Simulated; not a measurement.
# The refractive index n and extinction coefficient k of NaScSe₂

NaScSe₂ in the trigonal space group R3̄m; a = 3.919 Å and c = 20.708 Å. The response was computed with PBE, from independent transitions between the bands, on a mesh of 8 × 8 × 8 k-points, with Gaussian lines of 0.25 eV full width. The curves follow from the dielectric function for the field along the optic axis.

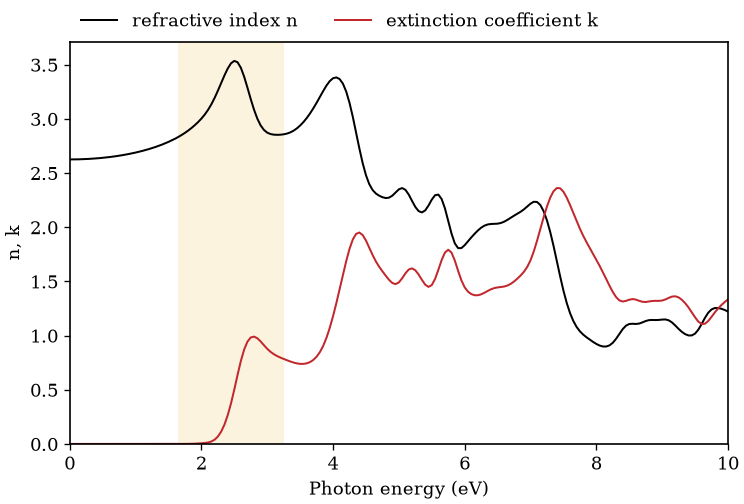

Far below the gap n is 2.63, and at 1 eV it has grown to 2.69. The smallest vertical gap on the mesh is 1.93 eV. k, which sets how fast the wave dies away, is largest at 7.4 eV (2.36). Visible light is shaded.

Small bumps, above all near the onset, can be left over from the k-mesh. The attraction between electron and hole is left out; it would move strength to lower energies. Local fields are left out too. The smallest gap of all, 1.30 eV on the mesh, is indirect; the weak absorption that sets in there needs phonons and is missing here. PBE as a rule gives too small gaps, so direct absorption probably starts at a higher energy in the real crystal.

Run time: 56 s on 4 threads of Arm Neoverse V2, shared host (SCF and optical response, PBE, NaScSe2, 4 atoms, k-mesh 7×7×7, cutoff 420 eV, dense mesh 8×8×8).
